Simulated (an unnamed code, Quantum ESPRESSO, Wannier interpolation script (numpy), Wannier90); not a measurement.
# HfCo: intrinsic Hall effects, part 2 of 2

Wanted: a Wannier model of HfCo with spin–orbit coupling, checked against the run, and its Hall response.

Quantum ESPRESSO and Wannier90; PBE, plane waves, spinors with spin–orbit coupling; Wannier interpolation.

So far. Step 2 (Self-consistent run): The run ends ferromagnetic, in the typed pattern.

### Step 7. Hall conductivity by postw90

Level of this step: PBE plane-wave DFT on spinors with spin-orbit coupling, PseudoDojo norm-conserving fully relativistic potentials; Wannier interpolation, rigid bands, intrinsic parts; majority spin along the axis (Wannier90).

postw90 sums the same curvature point by point at zero temperature, here on a coarse mesh as a check of size and sign.

The input, w.win:

```
(the same file with)
berry = true
berry_task = ahc
berry_kmesh = 12 12 12
berry_curv_adpt_kmesh = 5
berry_curv_adpt_kmesh_thresh = 100
fermi_energy_min = 16.1427
fermi_energy_max = 18.1427
fermi_energy_step = 0.1
```

Command:

```
> OMP_NUM_THREADS=1 mpirun -n 2 postw90.x w > ahc.out
```

Log:

```text
[excerpt: banners, tables of k-points and intermediate centres left out]
                                    SYSTEM
                                    ------
                              Lattice Vectors (Ang)
                    a_1     3.164000   0.000000   0.000000
                    a_2     0.000000   3.164000   0.000000
                    a_3     0.000000   0.000000   3.164000
                   Unit Cell Volume:      31.67447  (Ang^3)
                        Reciprocal-Space Vectors (Ang^-1)
                    b_1     1.985836   0.000000   0.000000
                    b_2     0.000000   1.985836   0.000000
                    b_3     0.000000   0.000000   1.985836
 *----------------------------------------------------------------------------*
 |   Site       Fractional Coordinate          Cartesian Coordinate (Ang)     |
 +----------------------------------------------------------------------------+
 | hf   1   0.50000   0.50000   0.50000   |    1.58200   1.58200   1.58200    |
 | co   1   0.00000   0.00000   0.00000   |    0.00000   0.00000   0.00000    |
 *----------------------------------------------------------------------------*
 *-------------------------------- POSTW90 -----------------------------------*
 |  Number of Wannier Functions               :                36             |
 |  Number of electrons per state             :                 1             |
 |  Scissor shift applied to conduction bands :             0.000             |
 |  Number of valence bands                   :       not defined             |
 |  Fermi energy     :      21 steps from   16.143 to   18.143 eV             |
 |  Output verbosity (1=low, 5=high)          :                 1             |
 |  Timing Level (1=low, 5=high)              :                 1             |
[... cut ...]
 ==========    -0.0000     0.0000   -69.9162
 Fermi energy (ev):   17.1427
  Points triggering refinement:   12( 0.69%)
 AHC (S/cm)       x          y          z
 ==========     0.0000     0.0000    29.9237
 Fermi energy (ev):   17.2427
  Points triggering refinement:    8( 0.46%)
 AHC (S/cm)       x          y          z
 ==========    -0.0000     0.0000   -98.9944
 Fermi energy (ev):   17.3427
  Points triggering refinement:    0( 0.00%)
 AHC (S/cm)       x          y          z
 ==========    -0.0000    -0.0000    43.0215
 Fermi energy (ev):   17.4427
  Points triggering refinement:    8( 0.46%)
 AHC (S/cm)       x          y          z
 ==========    -0.0000     0.0000  -104.3497
 Fermi energy (ev):   17.5427
  Points triggering refinement:   24( 1.39%)
 AHC (S/cm)       x          y          z
 ==========    -0.0000     0.0000   149.4294
 Fermi energy (ev):   17.6427
  Points triggering refinement:    0( 0.00%)
 AHC (S/cm)       x          y          z
 ==========     0.0000     0.0000     1.9080
 Fermi energy (ev):   17.7427
  Points triggering refinement:    8( 0.46%)
 AHC (S/cm)       x          y          z
 ==========     0.0000     0.0000   130.4525
 Fermi energy (ev):   17.8427
  Points triggering refinement:   24( 1.39%)
 AHC (S/cm)       x          y          z
 ==========    -0.0000     0.0000   491.5142
 Fermi energy (ev):   17.9427
  Points triggering refinement:    0( 0.00%)
 AHC (S/cm)       x          y          z
 ==========     0.0000     0.0000   822.9575
 Fermi energy (ev):   18.0427
  Points triggering refinement:    8( 0.46%)
 AHC (S/cm)       x          y          z
 ==========    -0.0000     0.0000   451.6182
 Fermi energy (ev):   18.1427
  Points triggering refinement:    8( 0.46%)
 AHC (S/cm)       x          y          z
 ==========     0.0000     0.0000   403.6510
 *===========================================================================*
 *===========================================================================*
 All done: postw90 exiting
```

T = 0 K, mesh [12, 12, 12]. Table of anomalous Hall conductivity, xy by shift of the Fermi energy, zero at the Fermi energy typed for the model:

```
shift of the Fermi energy (eV)  anomalous Hall conductivity, xy (S/cm)
                        -1.000                                    -667
                        -0.900                                    -309
                        -0.800                                    -333
                        -0.700                                    -385
                        -0.600                                    -155
                        -0.500                                   -77.8
                        -0.400                                    -194
                        -0.300                                    -192
                        -0.200                                    -164
                        -0.100                                   -69.9
                         0.000                                    29.9
                         0.100                                     -99
                         0.200                                      43
                         0.300                                    -104
                         0.400                                     149
                         0.500                                     1.9
                         0.600                                     130
                         0.700                                     492
                         0.800                                     823
                         0.900                                     452
                         1.000                                     404
```

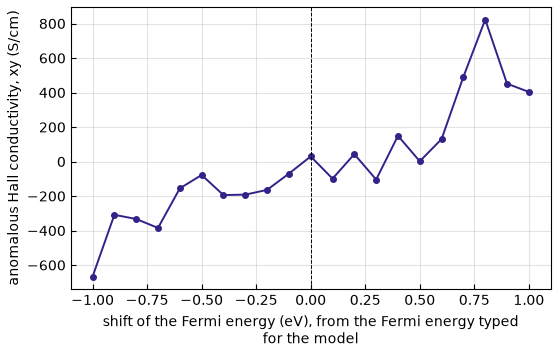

Anomalous Hall conductivity, xy, plotted against shift of the Fermi energy.

The scan is centred on the Fermi energy typed for the model. At zero temperature and on this coarse mesh it is a rough check.

### Step 8. Berry-phase sums

Now the model is summed over the zone. Several meshes show the convergence; the finer ones use the symmetry of the state to skip equivalent points.

A script takes Wannier90's subspace and gauge as they are, with no iterations of its own, and reads the exact spin matrices. Pairs of states closer than 0.02 eV are damped in the spin and orbital sums (the key broadening serves the optics alone). Meshes are rounded to multiples of the Wannier mesh, and the results are averaged over the point group, which imposes its zeros and equalities. The key l_leaves_out drops the listed p shells from the orbital operator. Vectors are given as (σ_yz, σ_zx, σ_xy). The axis is that of the majority spin, which the programs print as a positive magnetization (up less down electrons); the magnetic moment of electrons points against their spin, so papers that count along it give the other sign.

The input, berry.in:

```
seed = w
model = wannier90
reduce_mesh = true
fermi_energy = 17.14270
temperature = 200
threads = 2
electrons = 13
moments = -0.000 -0.000 -0.050  -0.000 -0.000 0.920
meshes = 16 16 16  36 36 36  56 56 56
outer_window = 8.66 58.45
frozen_window = 8.66 20.14
l_leaves_out = 2 5  # p shells of the metals
broadening = 0.2
plane = -0.5 -0.0 -0.5  1 0 0  0 0 1
plane_points = 61
node_window = 0.2
node_mesh = 14
```

Command:

```
> python berry.py berry.in
```

Log:

```text
Wannier interpolation of Berry-phase quantities

 bands 74, functions 36, k-points 64 (4 4 4), neighbours 6
 states in the outer window: 64 to 72; frozen: 16 to 22
 subspace: Omega_I = 28.5190 A^2 [...]; least singular value of the projections 5.21e-02; [...]; share on the trial orbitals 0.9605
 total spread 50.2497 A^2
   n      centre (A)                     spread (A^2)
   1    1.5820    1.5820    1.5820     2.2981
   2    1.5820    1.5820    1.5820     2.2953
   3    1.5820    1.5820    1.5820     2.4009
   4    1.5820    1.5820    1.5820     2.3931
   5    1.5820    1.5820    1.5820     2.4010
   6    1.5820    1.5820    1.5820     2.3931
[...]
sums are averaged over 16 operations of the point group (8 with time reversal)
 Fermi level of the model for 13 electrons at 200 K: 17.0986 eV (-44 meV from the typed one)
 model ready after 4 s

 anomalous Hall conductivity at the Fermi level (S/cm)
   mesh            T = 0: yz          zx          xy    |  T: yz          zx          xy       seconds   points summed
   16   16   16          0.0         0.0       598.7  |         0.0         0.0       488.2       5.0      4096
   36   36   36          0.0         0.0       594.7  |         0.0         0.0       111.2       5.8      4800
   56   56   56          0.0         0.0       686.8  |         0.0         0.0       380.3      21.8     18432
 mesh 16 16 16: spin Hall z:xy x:yz y:zx     554.4     625.1     390.9; orbital    2636.6    2675.3    2799.5; Nernst   0.000   0.000  -0.973
 mesh 36 36 36: spin Hall z:xy x:yz y:zx     476.6     647.3     570.9; orbital    2510.1    2748.6    2953.9; Nernst   0.000   0.000  -5.403
 mesh 56 56 56: spin Hall z:xy x:yz y:zx     456.7     526.0     443.8; orbital    2730.5    2777.3    2756.7; Nernst   0.000   0.000  -5.419
 largest part removed by the averaging on the shifted mesh 16 16 16 (noise of model and mesh): ahc 16, shc 103, ohc 210

 at the Fermi level, T = 200 K: states below 13.002, density of states 1.588 /eV a cell
 anomalous Nernst conductivity yz zx xy (A/(m K)):     0.000     0.000    -5.419
 plasma energies xx yy zz (eV):    4.550    4.550    4.582
 spin moment of the model (muB):    0.000    0.000    0.845
 orbital moment about the atoms (muB):   0.0000   0.0000   0.0686
 spin Hall conductivity ((hbar/e) S/cm); rows current, columns field
   x         0.0        0.0        0.0
             0.0        0.0      526.0
             0.0     -443.8        0.0
   y         0.0        0.0     -526.0
             0.0        0.0        0.0
           443.8        0.0        0.0
   z         0.0      456.7        0.0
          -456.7        0.0        0.0
             0.0        0.0        0.0
 orbital (atom-centred) Hall conductivity ((hbar/e) S/cm); rows current, columns field
   x         0.0        0.0        0.0
             0.0        0.0     2777.3
             0.0    -2756.7        0.0
   y         0.0        0.0    -2777.3
             0.0        0.0        0.0
          2756.7        0.0        0.0
   z         0.0     2730.5        0.0
         -2730.5        0.0        0.0
             0.0        0.0        0.0
[...]
curvature map on 61 x 61 points: largest |Omega| x y z (A^2)       31.9        0.0       17.9

 touching points of neighbouring bands within 0.2 eV: 40 found (6 s; the search isn't exhaustive)
    k (fractional)              lower band  E-EF (eV)  Chern number
  -0.4908  -0.4908   0.5000       15      -0.080 line or unresolved
   0.4908   0.4908   0.5000       15      -0.080 line or unresolved
   0.3104   0.2973   0.3105       13       0.054 line or unresolved
   0.0293  -0.1348  -0.5000       14      -0.023 line or unresolved
  -0.1348   0.0293  -0.5000       14      -0.023 line or unresolved
   0.0000  -0.5000  -0.1357       14      -0.041 line or unresolved
  -0.5000   0.0000  -0.1357       14      -0.041 line or unresolved
  -0.1517  -0.4523   0.0000       14       0.096 line or unresolved
  -0.4523  -0.1517   0.0000       14       0.096 line or unresolved
   0.0000   0.0704  -0.3550       13      -0.131 line or unresolved
   0.0704   0.0000  -0.3550       13      -0.131 line or unresolved
   0.5000   0.0000   0.1357       14      -0.041 line or unresolved
   0.0000  -0.5000   0.1357       14      -0.041 line or unresolved
   0.1350   0.0245   0.5000       14      -0.029 line or unresolved
   0.0245   0.1350  -0.5000       14      -0.029 line or unresolved
   0.0000  -0.3571   0.0675       13      -0.147 line or unresolved
  -0.3571   0.0000   0.0675       13      -0.147 line or unresolved
   0.2438   0.2661  -0.5000       14       0.071 line or unresolved
   0.2661   0.2438  -0.5000       14       0.071 line or unresolved
   0.1069   0.1092   0.5000       14       0.102 line or unresolved
   0.1743  -0.5000   0.3660       14       0.051 line or unresolved
  -0.5000   0.1743   0.3660       14       0.051 line or unresolved
  -0.4859  -0.4056   0.0000       12      -0.073 line or unresolved
  -0.4056  -0.4859   0.0000       12      -0.073 line or unresolved
   0.1433  -0.4626   0.0000       14       0.030 line or unresolved
  -0.4626   0.1433   0.0000       14       0.030 line or unresolved
   0.4908  -0.4908   0.5000       15      -0.080 line or unresolved
  -0.4908   0.4908   0.5000       15      -0.080 line or unresolved
  -0.3799  -0.5000   0.1662       14       0.050 line or unresolved
  -0.5000  -0.3799   0.1662       14       0.050 line or unresolved
  -0.4983  -0.0694  -0.5000       12       0.010 line or unresolved
  -0.0694  -0.4983  -0.5000       12       0.010 line or unresolved
   0.0000  -0.3571  -0.0675       13      -0.147 line or unresolved
  -0.3571   0.0000  -0.0675       13      -0.147 line or unresolved
   0.1542  -0.4964  -0.5000       14      -0.037 line or unresolved
  -0.4964   0.1542  -0.5000       14      -0.037 line or unresolved
   0.4976   0.0687  -0.5000       12       0.014 line or unresolved
   0.0687   0.4976  -0.5000       12       0.014 line or unresolved
  -0.2742   0.2367   0.5000       14       0.070 line or unresolved
   0.2367  -0.2742   0.5000       14       0.070 line or unresolved

 done after 47 s
```

The job ended after 47 s (2 threads; peak memory 0.34 GiB).

The model could not be held against a path, so its sums are not taken as properties.

This step gave:

```
least singular value of the projections : 0.05206
```

### Step 9. Spin Hall conductivity by postw90

postw90 gives one component by its own formula, as a check of size and sign.

The input, w.win:

```
(the same file with)
berry = true
berry_task = shc
shc_method = qiao
berry_kmesh = 12 12 12
shc_alpha = 1
shc_beta = 2
shc_gamma = 3
kubo_adpt_smr = false
kubo_smr_fixed_en_width = 0.1
fermi_energy_min = 16.1427
fermi_energy_max = 18.1427
fermi_energy_step = 0.1
```

Command:

```
> OMP_NUM_THREADS=1 mpirun -n 2 postw90.x w > shc.out
```

Log:

```text
[excerpt: banners, tables of k-points and intermediate centres left out]
                                    SYSTEM
                                    ------
                              Lattice Vectors (Ang)
                    a_1     3.164000   0.000000   0.000000
                    a_2     0.000000   3.164000   0.000000
                    a_3     0.000000   0.000000   3.164000
                   Unit Cell Volume:      31.67447  (Ang^3)
                        Reciprocal-Space Vectors (Ang^-1)
                    b_1     1.985836   0.000000   0.000000
                    b_2     0.000000   1.985836   0.000000
                    b_3     0.000000   0.000000   1.985836
 *----------------------------------------------------------------------------*
 |   Site       Fractional Coordinate          Cartesian Coordinate (Ang)     |
 +----------------------------------------------------------------------------+
 | hf   1   0.50000   0.50000   0.50000   |    1.58200   1.58200   1.58200    |
 | co   1   0.00000   0.00000   0.00000   |    0.00000   0.00000   0.00000    |
 *----------------------------------------------------------------------------*
 *-------------------------------- POSTW90 -----------------------------------*
 |  Number of Wannier Functions               :                36             |
 |  Number of electrons per state             :                 1             |
 |  Scissor shift applied to conduction bands :             0.000             |
 |  Number of valence bands                   :       not defined             |
 |  Fermi energy     :      21 steps from   16.143 to   18.143 eV             |
 |  Output verbosity (1=low, 5=high)          :                 1             |
 |  Timing Level (1=low, 5=high)              :                 1             |
[... cut ...]
 +----------------------------------------------------------------------------+
 | Completeness relation is fully satisfied [Eq. (B1), PRB 56, 12847 (1997)]  |
 +----------------------------------------------------------------------------+
 |                  b_k Vectors (Ang^-1) and Weights (Ang^2)                  |
 |                  ----------------------------------------                  |
 |            No.         b_k(x)      b_k(y)      b_k(z)        w_b           |
 |            ---        --------------------------------     --------        |
 +----------------------------------------------------------------------------+
 |                           b_k Directions (Ang^-1)                          |
 |                           -----------------------                          |
 |            No.           x           y           z                         |
 |            ---        --------------------------------                     |
 +----------------------------------------------------------------------------+
 Reading restart information from file w.chk :
 written on   at 19:59:43 ... done
 Reading overlaps from w.mmn in get_AA_R
 Reading spin matrices from w.spn in get_SS_R : Created
 Reading spin matrices from w.spn in get_SHC_R : Created
 Reading overlaps from w.mmn in get_SHC_R
 Properties calculated in module  b e r r y
   * Spin Hall Conductivity
     Qiao's SHC (Phys.Rev.B 98.214402)
     Fermi energy scan
 Calculation started
   k-points       wall      diff
 Interpolation grid: 12 12 12
 Using fixed smearing
       fixed smearing width    0.100 eV
 Output data files related to Spin Hall conductivity:
   * w-shc-fermiscan.dat
 All done: postw90 exiting
```

T = 0 K, mesh [12, 12, 12]. The spin Hall conductivity, z:xy by shift of the Fermi energy, zero at the Fermi energy typed for the model:

```
shift of the Fermi energy (eV)  spin Hall conductivity, z:xy ((hbar/e) S/cm)
                        -1.000                                           316
                        -0.900                                           192
                        -0.800                                           179
                        -0.700                                           267
                        -0.600                                           167
                        -0.500                                           200
                        -0.400                                           254
                        -0.300                                           251
                        -0.200                                           396
                        -0.100                                           623
                         0.000                                           915
                         0.100                                           666
                         0.200                                           346
                         0.300                                           477
                         0.400                                           540
                         0.500                                           309
                         0.600                                           138
                         0.700                                          -371
                         0.800                                          -283
                         0.900                                          -423
                         1.000                                          -529
```

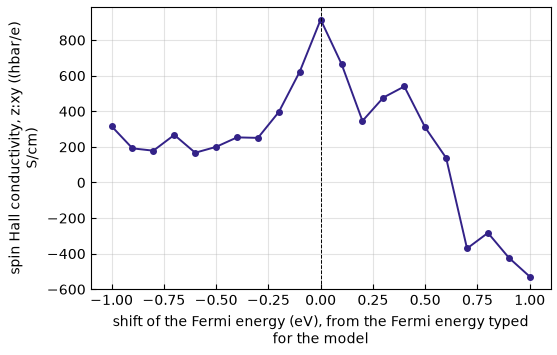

Spin Hall conductivity, z:xy against shift of the Fermi energy.

The scan is centred on the Fermi energy typed for the model. At zero temperature and on this coarse mesh it is a rough check.

### Step 10. Summary of results

```json
{
  "Hall conductivities": "none obtained"
}
```

In words: No Hall value is taken from this chain: the model could not be checked on a path, as told above.

[Logs and program files are shortened in this print: banners, set-up blocks, solver, clock and traceback lines can be left out without a mark of their own.]

[Logs are printed without paths, hosts, clocks, repeated set-up lines and the standing remarks that a program may print on its own settings, such as how far it seeks lower states.]

[Hosts, paths, dates, database ids (printed as entryN), source tags and the programs' standing remarks are cut or masked in the printed files.]

[Where a cell is said to come from a database of computed structures, the database is the Materials Project.]

[Lattice constants of own cells that a recipe calls measured were typed without a cited source.]

[This study's Quantum ESPRESSO runs used version 7.5.]
